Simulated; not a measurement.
**Geometry relaxation, with input and output: Si$_{2}$H$_{4}$OF$_{2}$ (part 1 of 2)**

System: Si$_{2}$H$_{4}$OF$_{2}$.
Method: RKS PBE0-D4/def2-TZVP.

Figures and captions count atoms from 1; the log counts them from 0 in places.

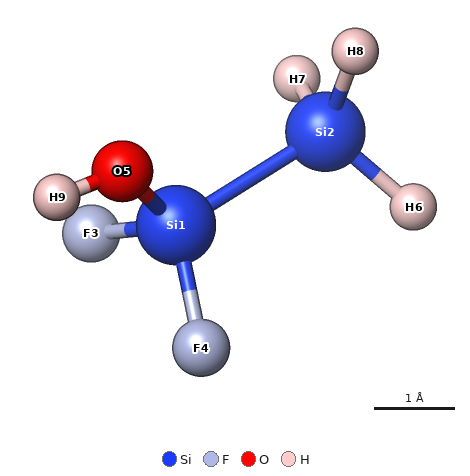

The starting structure (ball-and-stick view, seen at a tilt; atoms are numbered from 1 in the order of the input). Bond lengths as drawn: F–Si 1.59 to 1.61 Å, H–O 0.96 Å, H–Si 1.48 to 1.49 Å, O–Si 1.62 Å and Si–Si 2.33 Å.

### The input
```yaml
crystal:
  periodic: [false, false, false]
  atoms:
    - {symbol: Si, position_ang: [-0.976969, 0.073087, -1.067512]}
    - {symbol: Si, position_ang: [1.080199, -0.828859, -1.699894]}
    - {symbol: F, position_ang: [-2.168207, -0.594899, -1.889249]}
    - {symbol: F, position_ang: [-1.370963, -0.294053, 0.451326]}
    - {symbol: O, position_ang: [-1.007087, 1.677291, -1.265019]}
    - {symbol: H, position_ang: [1.550208, -1.766996, -0.651961]}
    - {symbol: H, position_ang: [0.847040, -1.585303, -2.959525]}
    - {symbol: H, position_ang: [2.065280, 0.249060, -1.941463]}
    - {symbol: H, position_ang: [-1.814174, 2.175275, -1.121673]}
basis:
  gaussian: {orbitals: def2-TZVP}
hamiltonian: {xc: pbe0, dispersion: d4}
relax: {f_tol: 0.005, max_steps: 200}
```

Launch command:
```bash
dft run in.yaml --threads 4 --pin off --events-out ev --progress --plain --max-ram 46080MiB --backend cuda --devices 0, --max-vram 37GiB
```

### Log
```
Functional definition: PBE0
  name "PBE0"
  cite "Adamo & Barone, J. Chem. Phys. 110, 6158 (1999) doi:10.1063/1.478522"
  cite "Perdew, Burke & Ernzerhof, Phys. Rev. Lett. 77, 3865 (1996) doi:10.1103/PhysRevLett.77.3865"
  parent pbe
  parameter a = 0.25
  parameter kappa = 0.804
  parameter beta = 0.06672455060314922
  exchange = (1 - a)*pbe_x(kappa = kappa, mu = beta*pi^2/3) + a*exact_x
  correlation = pbe_c(beta = beta)
1175 factors; their error is unknown
mean field evaluation 1: about -23289.9902 eV, gradient 6.4e1 eV
mean field evaluation 2: about -23282.2660 eV, gradient 9.5e1 eV
mean field evaluation 4: about -23295.9538 eV, gradient 3.8e0 eV
mean field evaluation 8: about -23295.9742 eV, gradient 1.8e-2 eV
mean field evaluation 16: about -23296.0668 eV, gradient 5.8e-5 eV
mean field -23296.06677693 eV, -856.1146634110 hartree, gradient 5.8e-5 eV, S^2 0.000000; 0 other end points of the search recorded, 0 dependent functions left out
the calculation of the forces begins
reference -23296.06680796 eV, -856.1146645514 hartree; 29, 29 occupied and 162, 162 virtual orbitals, 1175 factors
relax step   1: F+E_penalty+E_count = -23296.23132655 eV  Δ(F+E_penalty+E_count) = +0.000e0 eV  max|allowed force component| = 6.764e-1 eV/Å  Δτ_max = 0.0000 Å  (27 SCF iters, accepted)
these checks for a lower state are left out or cut short: starts, cluster_reference, orbital_swaps, neighbouring_geometries, increment
1175 factors; their error is unknown
mean field -23296.07831237 eV, -856.1150873306 hartree, gradient 8.6e-6 eV, S^2 0.000000; 0 other end points of the search recorded, 0 dependent functions left out
[... from here on the field's lines of each further geometry are left out, up to the last ...]
relax step   2: F+E_penalty+E_count = -23296.24302272 eV  Δ(F+E_penalty+E_count) = -1.170e-2 eV  max|allowed force component| = 4.478e-1 eV/Å  Δτ_max = 0.0337 Å  (30 SCF iters, accepted)
relax step   3: F+E_penalty+E_count = -23296.24812062 eV  Δ(F+E_penalty+E_count) = -5.098e-3 eV  max|allowed force component| = 1.115e-1 eV/Å  Δτ_max = 0.0532 Å  (31 SCF iters, accepted)
relax step   4: F+E_penalty+E_count = -23296.25331178 eV  Δ(F+E_penalty+E_count) = -5.191e-3 eV  max|allowed force component| = 2.079e-1 eV/Å  Δτ_max = 0.1157 Å  (28 SCF iters, accepted)
relax step   5: F+E_penalty+E_count = -23296.24797493 eV  Δ(F+E_penalty+E_count) = +5.337e-3 eV  max|allowed force component| = 5.350e-1 eV/Å  Δτ_max = 0.1961 Å  (35 SCF iters, rejected (line search))
relax step   6: F+E_penalty+E_count = -23296.25918689 eV  Δ(F+E_penalty+E_count) = -5.875e-3 eV  max|allowed force component| = 3.881e-2 eV/Å  Δτ_max = 0.0980 Å  (30 SCF iters, accepted)
relax step   7: F+E_penalty+E_count = -23296.26321102 eV  Δ(F+E_penalty+E_count) = -4.024e-3 eV  max|allowed force component| = 9.758e-2 eV/Å  Δτ_max = 0.0975 Å  (29 SCF iters, accepted)
relax step   8: F+E_penalty+E_count = -23296.26350357 eV  Δ(F+E_penalty+E_count) = -2.925e-4 eV  max|allowed force component| = 2.307e-1 eV/Å  Δτ_max = 0.1096 Å  (29 SCF iters, accepted)
relax step   9: F+E_penalty+E_count = -23296.26934306 eV  Δ(F+E_penalty+E_count) = -5.839e-3 eV  max|allowed force component| = 1.464e-1 eV/Å  Δτ_max = 0.0379 Å  (31 SCF iters, accepted)
relax step  10: F+E_penalty+E_count = -23296.27406153 eV  Δ(F+E_penalty+E_count) = -4.718e-3 eV  max|allowed force component| = 1.237e-2 eV/Å  Δτ_max = 0.0689 Å  (30 SCF iters, accepted)
relax step  11: F+E_penalty+E_count = -23296.25024543 eV  Δ(F+E_penalty+E_count) = +2.382e-2 eV  max|allowed force component| = 1.080e0 eV/Å  Δτ_max = 0.0707 Å  (31 SCF iters, rejected (line search))
relax step  12: F+E_penalty+E_count = -23296.27512802 eV  Δ(F+E_penalty+E_count) = -1.066e-3 eV  max|allowed force component| = 5.479e-3 eV/Å  Δτ_max = 0.0353 Å  (29 SCF iters, accepted)
relax step  13: F+E_penalty+E_count = -23296.27648114 eV  Δ(F+E_penalty+E_count) = -1.353e-3 eV  max|allowed force component| = 5.481e-2 eV/Å  Δτ_max = 0.0978 Å  (29 SCF iters, accepted)
relax step  14: F+E_penalty+E_count = -23296.27688350 eV  Δ(F+E_penalty+E_count) = -4.024e-4 eV  max|allowed force component| = 3.267e-2 eV/Å  Δτ_max = 0.0233 Å  (31 SCF iters, accepted)
relax step  15: F+E_penalty+E_count = -23296.27706001 eV  Δ(F+E_penalty+E_count) = -1.765e-4 eV  max|allowed force component| = 2.198e-2 eV/Å  Δτ_max = 0.0239 Å  (29 SCF iters, accepted)
relax step  16: F+E_penalty+E_count = -23296.27712524 eV  Δ(F+E_penalty+E_count) = -6.522e-5 eV  max|allowed force component| = 1.046e-2 eV/Å  Δτ_max = 0.0043 Å  (24 SCF iters, accepted)
relax step  17: F+E_penalty+E_count = -23296.27716773 eV  Δ(F+E_penalty+E_count) = -4.249e-5 eV  max|allowed force component| = 5.878e-3 eV/Å  Δτ_max = 0.0045 Å  (31 SCF iters, accepted)
the calculation of the forces begins
reference -23296.11217555 eV, -856.1163317795 hartree; 29, 29 occupied and 162, 162 virtual orbitals, 1175 factors
relax step  18: F+E_penalty+E_count = -23296.27716974 eV  Δ(F+E_penalty+E_count) = -2.019e-6 eV  max|allowed force component| = 3.807e-3 eV/Å  Δτ_max = 0.0014 Å  (22 SCF iters, accepted)
```

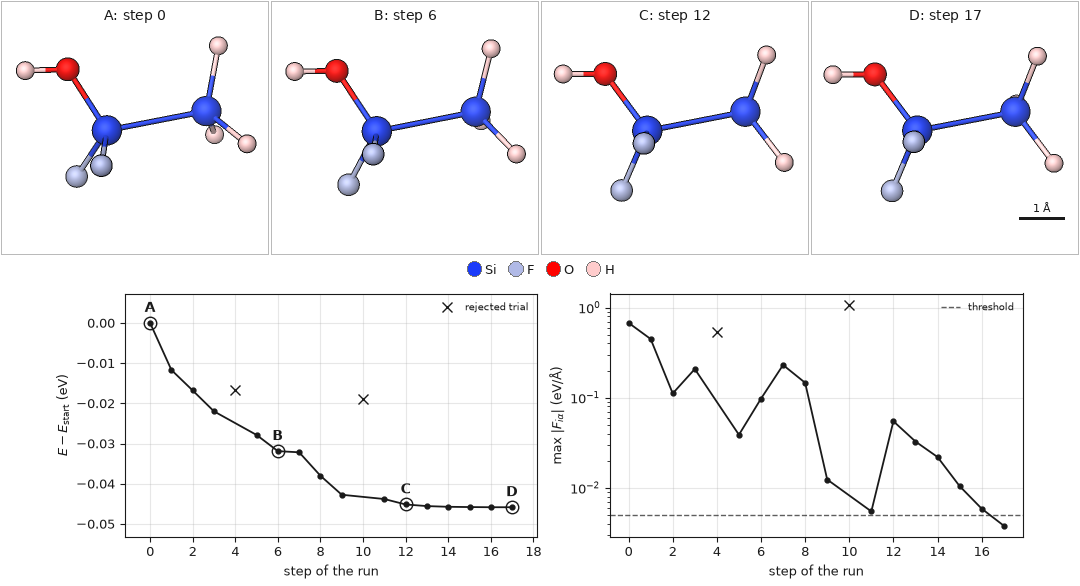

Frames of the relaxation (ball-and-stick view, seen at a tilt) above the curves, on which the letters mark them (the first geometry is step 0 here and step 1 in the log).

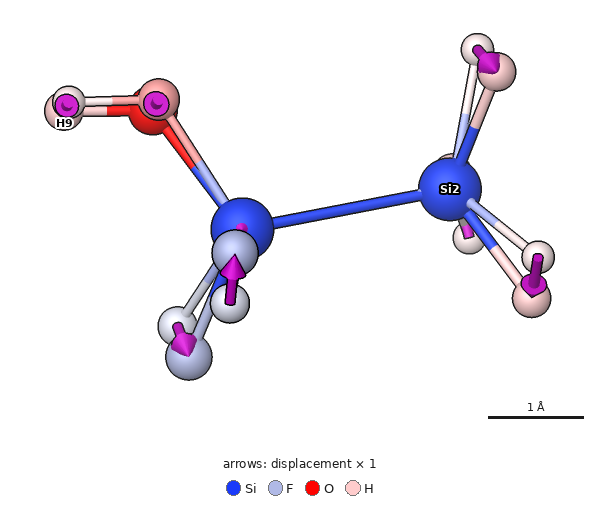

Start (faint) and end (solid) with the displacements as pink arrows, at true length (ball-and-stick view, seen at a tilt). The two geometries are laid on each other by the best rigid fit. H7 moves most after the best rigid fit: 0.71 Å. By element the largest moves are H 0.71 Å, F 0.59 Å, O 0.41 Å, Si 0.08 Å. Among the contacts that change: Si1–F4 1.611 → 1.592 Å, Si1–Si2 2.334 → 2.328 Å, Si2–H8 1.480 → 1.485 Å, Si1–O5 1.617 → 1.621 Å. Among the angles that change: Si1–Si2–H7 106.7° → 109.3°, F3–Si1–F4 102.0° → 104.4°, Si2–Si1–O5 111.5° → 109.3°. Over 17 geometry steps the energy falls by 0.046 eV. The largest force component goes from 0.68 to 0.0038 eV/Å. The line search rejected the trial steps at points 4, 10 (counted from 0) and went back. (Atoms are counted from 1 in the order of the input.)

```
1175 factors; their error is unknown
mean field -23296.11214387 eV, -856.1163306152 hartree, gradient 2.0e-5 eV, S^2 0.000000; 1 other end points of the search recorded, 0 dependent functions left out
the calculation of the forces begins
reference -23296.11217555 eV, -856.1163317795 hartree; 29, 29 occupied and 162, 162 virtual orbitals, 1175 factors
Total energy: -23296.27720143 eV, -856.1223963686 hartree
Atom 0 at    -0.965442     0.077736    -0.989379 Å, force    -0.003807     0.003248     0.000643 eV/Å
Atom 1 at     1.052797    -0.833484    -1.708072 Å, force     0.000243     0.000109    -0.000215 eV/Å
Atom 2 at    -2.196010    -0.853262    -1.381464 Å, force     0.000853    -0.000716    -0.000241 eV/Å
Atom 3 at    -1.028532     0.170771     0.598745 Å, force     0.001031    -0.000475    -0.000098 eV/Å
Atom 4 at    -1.151790     1.550383    -1.641072 Å, force     0.000547    -0.000970    -0.000024 eV/Å
Atom 5 at     1.220698    -2.179552    -1.103695 Å, force    -0.000086    -0.000191    -0.000014 eV/Å
Atom 6 at     1.039374    -0.948316    -3.188274 Å, force     0.000066     0.000096    -0.000133 eV/Å
Atom 7 at     2.168416     0.048568    -1.281778 Å, force     0.000134    -0.000028     0.000154 eV/Å
Atom 8 at    -1.934184     2.071759    -1.449983 Å, force     0.001020    -0.001074    -0.000073 eV/Å
Dipole moment:     0.032863     0.180566    -0.112933 e Å
```

### Trajectory as extended XYZ (Å, eV, eV/Å), 18 frames, from step=1 to step=18
```
9
Properties=species:S:1:pos:R:3:forces:R:3 step=1 energy=-23296.23133
Si   -0.9770    0.0731   -1.0675   -0.4959  -0.2723   0.6764
Si    1.0802   -0.8289   -1.6999   -0.1314  -0.0758  -0.1093
F    -2.1682   -0.5949   -1.8892    0.0754   0.0134  -0.1217
F    -1.3710   -0.2941    0.4513    0.2988   0.1574  -0.4808
O    -1.0071    1.6773   -1.2650    0.1276   0.1193  -0.0762
H     1.5502   -1.7670   -0.6520    0.0384   0.0269   0.0319
H     0.8470   -1.5853   -2.9595    0.0409   0.0269   0.0218
H     2.0653    0.2491   -1.9415    0.0589   0.0341   0.0396
H    -1.8142    2.1753   -1.1217   -0.0127  -0.0299   0.0182
9
Properties=species:S:1:pos:R:3:forces:R:3 step=2 energy=-23296.24302
Si   -0.9965    0.0587   -1.0676   -0.2594  -0.1811   0.4478
Si    1.0657   -0.8281   -1.7079   -0.0333  -0.0539  -0.0366
F    -2.2003   -0.5985   -1.8797    0.0780   0.0283  -0.0500
F    -1.3560   -0.2937    0.4565    0.1746   0.1100  -0.3580
O    -0.9927    1.6629   -1.2787    0.0222   0.0892  -0.0463
H     1.5480   -1.7502   -0.6501    0.0035  -0.0164   0.0042
H     0.8683   -1.5802   -2.9747    0.0265   0.0087   0.0154
H     2.0561    0.2554   -1.9183   -0.0104   0.0310   0.0118
H    -1.7873    2.1782   -1.1244   -0.0017  -0.0157   0.0117
9
Properties=species:S:1:pos:R:3:forces:R:3 step=3 energy=-23296.24812
Si   -1.0042    0.0584   -1.0647    0.0117  -0.1115   0.0116
Si    1.0510   -0.8410   -1.7128    0.0440   0.0583   0.0083
F    -2.2066   -0.6049   -1.8707   -0.0161   0.0383  -0.0091
F    -1.3246   -0.2805    0.4576    0.0006   0.0391   0.0036
O    -0.9897    1.6629   -1.2926   -0.0365   0.0108  -0.0150
H     1.5396   -1.7652   -0.6577   -0.0120  -0.0018  -0.0071
H     0.9002   -1.5836   -2.9908   -0.0115   0.0250   0.0103
H     2.0179    0.2743   -1.8864    0.0031  -0.0423  -0.0060
H    -1.7785    2.1843   -1.1268    0.0167  -0.0160   0.0034
9
Properties=species:S:1:pos:R:3:forces:R:3 step=4 energy=-23296.25331
Si   -0.9976    0.0577   -1.0552    0.0203   0.0155  -0.0216
Si    1.0566   -0.8357   -1.7096   -0.0120   0.0014  -0.0049
F    -2.2119   -0.6517   -1.7993   -0.0259  -0.0460  -0.0104
F    -1.2783   -0.2011    0.4900    0.0032   0.0246   0.0144
O    -1.0210    1.6483   -1.3724    0.2075  -0.1527  -0.0183
H     1.4868   -1.8485   -0.7126   -0.0009  -0.0075  -0.0065
H     0.9071   -1.4791   -3.0398    0.0096   0.0127   0.0001
H     2.0618    0.2538   -1.7852    0.0061  -0.0079   0.0049
H    -1.7982    2.1610   -1.1608   -0.2079   0.1598   0.0422
```

The PBE0-D4/def2-TZVP relaxation behind this (9 atoms in its input) took 14 s (wall time) on one NVIDIA H100 GPU, with 4 threads of AMD EPYC 7R13. The host and GPU were shared, so the time is rough. The program was a development build.
